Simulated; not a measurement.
# The substitutional impurity Cl_F in ZnF2 (P4_2/mnm) at charge +1, part 2 of 2

Aim: the structure, spin and electronic states of Cl_F in ZnF2 (P4_2/mnm) with charge +1. The model is a cell of 72 host atoms with 1 F taken out and 1 Cl put in.

Plane-wave PAW DFT, PBEsol and r2SCAN; relaxation and single points of a defect supercell at fixed charge in a uniform background.

So far: The starting structure; Geometry, PBEsol.

## 3. Single point on the relaxed structure

Level of this step: plane-wave PAW DFT, PBEsol; single point of a charged defect supercell on the structure relaxed with PBEsol.

Defect states can disperse in a cell of this size, so the energy is taken again at a 2×2×2 shifted mesh, on the relaxed structure. This run also reports how far each state near the gap is spread, and the spin density at the nuclei.

The sampling is now a 2×2×2 shifted mesh.

Contents of qp1_M1.point/input.yaml:

```yaml
crystal:
  checkpoint: "../qp1_M1.relax.run"
  host: checkpoint
total_charge: 1
basis:
  ecutwfc: 420
  xc_grid: 2
hamiltonian:
  xc: pbesol
kpoints:
  mp_grid: { grid: [2, 2, 2], shift: [0.5, 0.5, 0.5] }
magnetization:
  spin_polarized: true
  initial_magnetization: 1
  spin_locking: { lock_magnetization: hard }
scf:
  occupations: { method: fermi_dirac, width: 0.01 }
  max_iter: 100
output:
  forces: true
  eigenvalues: true
  charged_corrections:
    epsilon: [2.57, 2.57, 2.68]
    static_epsilon: [8.79, 8.79, 6.75]
    defect_position: [0.401918, 0.598082, 0.5]
  eigenstates: { localisation: true }
  populations: true
  efg: {}
checkpoint:
  read: "../qp1_M1.relax.run"
  write: "../qp1_M1.point.run"
  compress: false
  write_wavefunctions: false
  write_every: 100000
```

On the command line:

```console
$ dft run input.yaml --threads 4 --pin off --max-ram 7536MiB --backend cpu --events-out ev --progress --plain --runs-dir out
```

Numbers of over 12 decimals in the logs are rounded to 6 here.

Output:

```text
[...]
crystal.checkpoint: the structure is that of <dir>, a `relax` run, at its step 6: its result, under pbesol at a charge of 1 e; 72 atoms read, 0 with a starting moment; crystal.structure_sha256 for this input is
[...]
Crystal: 72 atoms, lattice volume = 835.407 Å³
Basis set: ecut = 420 eV, 16327 PW (Γ), exchange–correlation on 128×128×128 points (8 copies of the dense FFT grid, shifted against one another)
Bands: 384, of which v1, the nominal top of the filled ones, is band 312 counted from 1 (311 counted from 0)
Symmetry: 1 space group operations
[...]
k-points: 4 of 8 (time reversal used)
[...]
Stability of the state it starts from, as read at its close in the collinear treatment: not read negative (Ritz values of 1 − χ₀K, real part plus size of imaginary part, from 0.99 to 1.0, by its mixing steps under no symmetry); [...]
Starting moments: Σ|m| = 1 μB on 72 of 72 sites; this step starts from the density that it was given
[...]
iter 1 solved again at ethr=1.18e-5 eV; its pass at ethr=3.10e-3 eV (dr2=7.36e-2 eV) is discarded
SCF iter   1: F=—  HF=-117458.452495 eV  |F-HF|=—  |Δ(HF+E_count)|=         —  Δρ=2.54e-3 (↑3.37e-5 ↓2.54e-3)  dr2=7.41e-2  dr2_m=1.24e-2  M=1.000 μB ∫|m|=1.086 μB  β_m=0.30  ethr=1.18e-5  ⟨swp⟩=5.0  Hψ=18889  notcnv=0
[...]
spin=Collinear: Kerker preconditioning applied to the charge; magnetization (m = ρ↑ − ρ↓) channel mixes plain (no charge-response kernel on spin).
SCF iter   2: F=—  HF=-117458.447520 eV  |F-HF|=—  |Δ(HF+E_count)|=   4.98e-3  Δρ=7.73e-4 (↑2.87e-4 ↓7.73e-4)  dr2=8.02e-3  dr2_m=1.41e-3  M=1.000 μB ∫|m|=1.083 μB  β_m=0.32  ethr=1.18e-5  ⟨swp⟩=2.2  Hψ=3632  notcnv=0
[...]
SCF iter  14: F=-117458.446343 eV  HF=-117458.446343 eV  |F-HF|=1.48e-9  |Δ(HF+E_count)|=   2.02e-9  Δρ=3.30e-7 (↑2.97e-7 ↓3.30e-7)  dr2=3.16e-9  dr2_m=2.15e-10  M=1.000 μB ∫|m|=1.081 μB  ethr=2.86e-12  ⟨swp⟩=3.0  Hψ=6640  notcnv=0
SCF 1 converged in 14 iterations: F = -117458.446343 eV  dr2 = 3.16e-9
[...]
SCF converged after 14 iterations
[...]
Magnetization: 1.0000 μB (312.0000 up, 311.0000 down)
Absolute magnetization: 1.0825 μB (∫|ρ↑−ρ↓|, with the PAW one-centre terms)
[...]
Per-site moments (μB) at R_I (Å): [(0.013568, 0.836052), (0.00963458, 0.830067), (0.00541578, 0.833157), [... 69 left out ...]
Free energy (F): -117458.446343 eV
[...]
Internal energy: -117458.440136 eV  (E = F + TS)
E sigma→0 (E₀):  -117458.443239 eV
Entropy (-TS):   -0.006207 eV (-0.086 meV/atom)
Fermi energy:    3.688791 (↑ 5.777546, ↓ 3.687567) eV
[...]
--- Forces (eV/Å), atoms counted from 1 ---
  atom   1  Zn     0.00242254     0.00615535     0.00405281
  atom   2  Zn    -0.00092077     0.00533463     0.00018542
  [... 6 atoms left out ...]
  atom   9  F     -0.01944818    -0.01836099    -0.00613647
  [... 5 atoms left out ...]
  atom  15  F     -0.01001877    -0.01483760    -0.02083994
  [... 9 atoms left out ...]
  atom  25  Zn     0.00945827    -0.00701576    -0.00308309
  [... 2 atoms left out ...]
  atom  28  Cl    -0.00434828     0.00715806     0.00161714
  [... 4 atoms left out ...]
  atom  33  F      0.01177670     0.01532306     0.01988326
  [... 14 atoms left out ...]
  atom  48  F     -0.00974304     0.01017233     0.00135172
  [... 13 atoms left out ...]
  atom  62  Zn     0.01793291    -0.00374127     0.02482565
  [... 2 atoms left out ...]
  atom  65  F      0.01350998     0.01033366     0.02088728
  [... 2 atoms left out ...]
  atom  68  Zn    -0.00010245    -0.01516978    -0.02730618
  [... 2 atoms left out ...]
  atom  71  F      0.01653833     0.01864579     0.00748977
  [... 1 atom left out ...]
  max |Σ_I F_I| component: 5.53e-6 eV/Å
--- PAW observables at the nuclei: V_zz in 10²¹ V/m², potentials from the cell's mean, atoms counted from 1 ---
  [... 16 lines on atoms farther from the defect left out ...]
  atom   9  F  V_zz =    -9.585365   η = 0.4743   by run symmetry: allowed
            electrostatic potential = -737.084970 V   contact ρ = 3109.906241 e/Å³   contact ρ_s (e/Å³): all electrons +0.004098, valence +0.033258
  [... 10 lines on atoms farther from the defect left out ...]
  atom  15  F  V_zz =    -9.593213   η = 0.4766   by run symmetry: allowed
[...]
atom  25  Zn V_zz =    -1.289753   η = 0.1005   by run symmetry: allowed
[...]
atom  28  Cl V_zz =   +19.431759   η = 0.8474   by run symmetry: allowed
[...]
atom  33  F  V_zz =    -9.622801   η = 0.3807   by run symmetry: allowed
[...]
atom  48  F  V_zz =   -10.089714   η = 0.4039   by run symmetry: allowed
[...]
atom  62  Zn V_zz =    +1.611716   η = 0.3335   by run symmetry: allowed
[...]
atom  65  F  V_zz =    -9.592251   η = 0.4776   by run symmetry: allowed
[...]
atom  68  Zn V_zz =    +1.624918   η = 0.3365   by run symmetry: allowed
[...]
atom  71  F  V_zz =    -9.576954   η = 0.4741   by run symmetry: allowed
[...]
F Makov-Payne    = n/a  (the rows are of the electrons' constant alone; dft place-levels tells what screens the charge)
[...]
--- Band table (eV; the first three rows and the last of 8) ---
[...]
[... further k-points left out ...]
--- Löwdin populations: 72 sites ---
  site symbol       q [e]    m [muB]
     0     Zn     10.4488     0.0119
     1     Zn     10.4503     0.0084
  [... 6 atoms left out ...]
     8      F      7.6943     0.0159
  [... 5 atoms left out ...]
    14      F      7.6942     0.0165
  [... 9 atoms left out ...]
    24     Zn     10.4254     0.0621
  [... 2 atoms left out ...]
    27     Cl      7.4147     0.1695
  [... 4 atoms left out ...]
    32      F      7.6897     0.0246
  [... 14 atoms left out ...]
    47      F      7.6829     0.0356
  [... 13 atoms left out ...]
    61     Zn     10.4564     0.0301
  [... 2 atoms left out ...]
    64      F      7.6943     0.0163
  [... 2 atoms left out ...]
    67     Zn     10.4566     0.0298
  [... 2 atoms left out ...]
    70      F      7.6946     0.0155
  [... 1 atom left out ...]
  spilling = 0.004982 (of n_electrons = 623.000000)
```

It took 6 min on 4 threads of Arm Neoverse V1, shared host; peak memory 6 GiB; 23 min of CPU time.

Reading the cycles: dr2 is the Hartree energy of the density residual (eV), the measure of convergence; HF is the Harris–Foulkes estimate of the energy, which meets the free energy F at convergence.

Under PBEsol at a 2×2×2 shifted mesh the largest force component on this structure is 0.04 eV/Å.

States next to the filling edge at the first k-point, on the run's own zero (eigenstates.tsv). The participation number counts the atoms that a state is spread over, of 72; bands count from 0.

```csv
spin,band,energy (eV),occupation,participation,largest share on,share
down,305,3.465,1.00,39.6,Cl28,0.07
down,306,3.504,1.00,50.0,Cl28,0.08
down,307,3.558,1.00,36.5,Zn49,0.06
down,308,3.596,1.00,41.1,Cl28,0.08
down,309,3.617,1.00,56.9,Zn56,0.03
down,310,3.669,0.86,34.3,Zn1,0.05
down,311,3.757,0.00,20.5,Cl28,0.16
down,312,7.906,0.00,69.4,Zn7,0.02
down,313,9.222,0.00,47.8,Zn56,0.05
down,314,9.244,0.00,48.4,Zn32,0.04
down,315,9.334,0.00,65.4,Zn2,0.03
up,306,3.469,1.00,54.3,Cl28,0.06
up,307,3.527,1.00,37.7,Zn37,0.05
up,308,3.563,1.00,45.1,Cl28,0.05
up,309,3.590,1.00,53.7,Zn56,0.04
up,310,3.636,1.00,54.5,Cl28,0.05
up,311,3.656,1.00,44.1,Cl28,0.07
up,312,7.901,0.00,69.4,Zn7,0.02
up,313,9.213,0.00,47.1,Zn56,0.05
up,314,9.234,0.00,47.3,Zn32,0.04
up,315,9.327,0.00,65.5,Zn2,0.03
up,316,10.084,0.00,66.5,Zn7,0.02
```

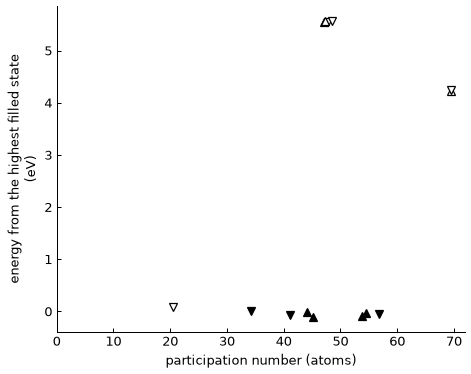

States next to the filling edge at the first k-point: energy against spread. Filled marks are occupied, open marks empty; triangles up and down are the spins.

Löwdin populations of the atoms near the centre, and their excess over far atoms of the same element, which can also hold differences between inequivalent host sites (the log counts sites from 0):

```csv
atom,distance from the centre (Å),electrons,excess
Cl28,0.06,7.415,-
Zn68,2.23,10.457,0.008
Zn62,2.23,10.456,0.008
Zn25,2.30,10.425,-0.023
F48,2.69,7.683,-0.015
F71,2.94,7.695,-0.003
F15,2.94,7.694,-0.003
F65,2.94,7.694,-0.003
```

The largest moments in the atoms' spheres: Cl28 0.12, Zn25 0.07, Zn62 0.04, Zn68 0.04, F48 0.03, Zn43 0.03 μB.

Contact couplings A = (2/3) μ0 ge μB gN μN ρs / (2S h), for each element's most abundant magnetic isotope:

```csv
atom,isotope,distance from the centre (Å),contact spin density (e/Å³),A (MHz)
F48,19F,2.69,0.0207,12.9
F30,19F,4.19,0.0133,8.3
Zn25,67Zn,2.30,-0.176,-7.3
F33,19F,2.96,0.0107,6.7
F29,19F,2.97,0.0107,6.7
Zn62,67Zn,2.23,-0.155,-6.5
Zn68,67Zn,2.23,-0.154,-6.4
F35,19F,2.97,0.0102,6.3
F27,19F,2.97,0.00989,6.2
F42,19F,4.16,0.00697,4.3
```

## 4. Single point, r2SCAN

r2SCAN on the same structure is run to see how far the result rests on the functional, though not on the errors that semilocal functionals share; the sampling changes too, to one point at (¼, ¼, ¼), so differences hold both changes. This run also reports how far each state near the gap is spread, and the spin density at the nuclei.

The sampling is now one point at (¼, ¼, ¼).

qp1_M1.r2scan/input.yaml, as its differences from qp1_M1.point/input.yaml of step 3:

```diff
@@ -5,8 +5,8 @@
 basis:
-  ecutwfc: 420
+  ecutwfc: 500
   xc_grid: 2
 hamiltonian:
-  xc: pbesol
+  xc: r2scan
 kpoints:
-  mp_grid: { grid: [2, 2, 2], shift: [0.5, 0.5, 0.5] }
+  mp_grid: { grid: [1, 1, 1], shift: [0.25, 0.25, 0.25] }
 magnetization:
@@ -29,4 +29,3 @@
 checkpoint:
-  read: "../qp1_M1.relax.run"
-  write: "../qp1_M1.point.run"
+  write: "../qp1_M1.r2scan.run"
   compress: false
```

Output:

```text
[...]
Warning: This run holds its total moment fixed (magnetization.spin_locking.lock_magnetization: hard) and mixes its density by anderson or broyden (scf.mixing.algorithm, typed or taken by auto). [...]
[...]
Crystal: 72 atoms, lattice volume = 835.407 Å³
Basis set: ecut = 500 eV, 21215 PW (Γ), exchange–correlation on 144×144×144 points (8 copies of the dense FFT grid, shifted against one another)
Bands: 384, of which v1, the nominal top of the filled ones, is band 312 counted from 1 (311 counted from 0)
Symmetry: 1 space group operations
[...]
k-points: 1
[...]
Starting moments: Σ|m| = 1 μB on 72 of 72 sites
[...]
atom  71  F  V_zz =    -8.848148   η = 0.4748   by run symmetry: allowed
[...]
--- Band table (eV) ---
[...]
--- Löwdin populations: 72 sites ---
  site symbol       q [e]    m [muB]
     0     Zn     10.4070     0.0070
     1     Zn     10.4085     0.0039
[...]
8      F      7.7260     0.0144
[...]
14      F      7.7247     0.0167
[...]
24     Zn     10.3719     0.0708
[...]
27     Cl      7.4325     0.1915
[...]
32      F      7.7195     0.0254
[...]
47      F      7.7098     0.0406
  [... 13 atoms left out ...]
    61     Zn     10.4079     0.0327
  [... 2 atoms left out ...]
    64      F      7.7248     0.0165
  [... 2 atoms left out ...]
    67     Zn     10.4082     0.0324
  [... 2 atoms left out ...]
    70      F      7.7263     0.0139
  [... 1 atom left out ...]
  spilling = 0.004394 (of n_electrons = 623.000000)
[key lines of the parts left out:]
SCF converged after 20 iterations
Magnetization: 1.0000 μB (312.0000 up, 311.0000 down)
Free energy (F): -119009.190243 eV
Fermi energy:    3.331585 (↑ 5.799191, ↓ 3.331258) eV
```

Run time: 3 min. Hardware: 4 threads; peak memory 4.2 GiB.

Under r2SCAN at one point at (¼, ¼, ¼) the largest force component on this structure is 0.10 eV/Å.

Under r2SCAN at one point at (¼, ¼, ¼), the highest filled state is spin down, spread over 33 of 72 atoms, and the lowest empty one, 0.07 eV above it, is spin down, spread over 20 of 72 atoms.

The largest moments in the atoms' spheres: Cl28 0.14, Zn25 0.09, F48 0.04, Zn62 0.04, Zn68 0.04, Zn43 0.04 μB.

Contact couplings A = (2/3) μ0 ge μB gN μN ρs / (2S h), for each element's most abundant magnetic isotope:

```csv
atom,isotope,distance from the centre (Å),contact spin density (e/Å³),A (MHz)
F48,19F,2.69,0.0536,33.4
F30,19F,4.19,0.0412,25.7
F29,19F,2.97,0.0315,19.7
F33,19F,2.96,0.0315,19.6
Cl28,35Cl,0.06,0.290,18.9
```

From the caveats of place-levels on the PBEsol run of this state at a 2×2×2 shifted mesh, each cut to its opening words:

- charge +1 (1 μB): it parts from the run at its places by a charge that spreads by about 2.6 Å along one vector (1.6 Å or more is wide), by its potential at epsilon [2.57, 2.57, [...]
- charge +1 (1 μB): a band-filling correction moves a carrier to the host's band edge, which changes its energy by -0.073 eV
- charge +1 (1 μB): its alignment with the host at atomic sites is doubtful: the mean over the far sites moves by +0.0657 eV from their farther parts to their nearer, more than [...]
- charge +1 (1 μB): its displacements don't fall off away from the defect: farther atoms stand 0.047 Å off the host's places

## 5. Summary of results

| Property | Result |
| --- | --- |
| charge | +1 |
| total moment | 1.00 μB, locked in the input |
| energy gained in the first finished relaxation of this state as set up | 1.84 eV, from the randomly displaced start |
| largest displacement from the ideal sites (PBEsol) | 0.27 Å |
| neighbours of Cl28 (PBEsol) | Zn 2.24, Zn 2.27, Zn 2.27, F 2.75, F 2.92, F 2.92, F 2.92, F 2.92, F 2.97, F 2.97, F 2.98, F 2.98 Å |
| move of Cl28 off its site | 0.06 Å |
| states at the filling edge (PBEsol, 2×2×2 shifted mesh) | filled in part |
| largest moment in an atom's sphere (PBEsol, 2×2×2 shifted mesh) | 0.12 μB on Cl28 |
| highest filled state at the first k-point (r2SCAN, one point at (¼, ¼, ¼)) | spin down, spread over 33 of 72 atoms |
| lowest empty state at the first k-point (r2SCAN, one point at (¼, ¼, ¼)) | 0.07 eV above it, spin down, spread over 20 of 72 atoms |
| largest moment in an atom's sphere (r2SCAN, one point at (¼, ¼, ¼)) | 0.14 μB on Cl28 |

**Reading.** At charge +1 the cell relaxes by 1.84 eV from its start (a figure that depends in part on that start) in its first finished relaxation; after the last one (PBEsol) atoms stand up to 0.27 Å from the ideal sites; at the first k-point (r2SCAN, one point at (¼, ¼, ¼)) the highest filled state is spread over 33 of 72 atoms and the lowest empty one lies 0.07 eV above it. place-levels (PBEsol) holds charge +1 at 1 μB, and puts (+1/0) at 0.00 eV (with band filling) above the valence top, with a gap of 3.45 eV. The energy fell by 1.843 eV from the randomly displaced start; against the sites as typed, Zn25 ends farthest off, by 0.27 Å, once the mean shift is taken out. Against a neutral run at the same places, place-levels reads the difference in charge as wide (2.63 Å where it is widest against the cell, wide from 1.63 Å); the carrier so read can be that of either run. Under PBEsol at a 2×2×2 shifted mesh, some levels at the filling edge are filled in part, under a smearing of 0.01 eV. Under PBEsol at a 2×2×2 shifted mesh, the place-levels run that reads this state adds a band-filling term of -0.07 eV, which it does where it finds carriers beyond a band edge of the host. Under PBEsol the spin or a carrier reads as spread out; as far as it is, those hyperfine couplings shrink as the cell grows and aren't those of a centre alone. Under r2SCAN at one point at (¼, ¼, ¼), the place-levels run that reads this state adds a band-filling term of -0.04 eV, which it does where it finds carriers beyond a band edge of the host. Under r2SCAN the spin or a carrier reads as spread out; as far as it is, those hyperfine couplings shrink as the cell grows and aren't those of a centre alone. Limits (PBEsol results): PBEsol makes the gap too small and tends to spread out bound carriers.

[Logs are printed without paths, hosts, clocks, repeated set-up lines and the standing remarks that a program may print on its own settings, such as how far it seeks lower states.]

[Hosts, paths, dates, database ids (printed as entryN), source tags and the programs' standing remarks are cut or masked in the printed files.]

[A defect's name tells the site on which it was built; relaxed atoms can leave that site.]

[For some hosts the program warned that the k-mesh of the response run may be too coarse for force constants and the static dielectric constant; such warnings are not shown here.]
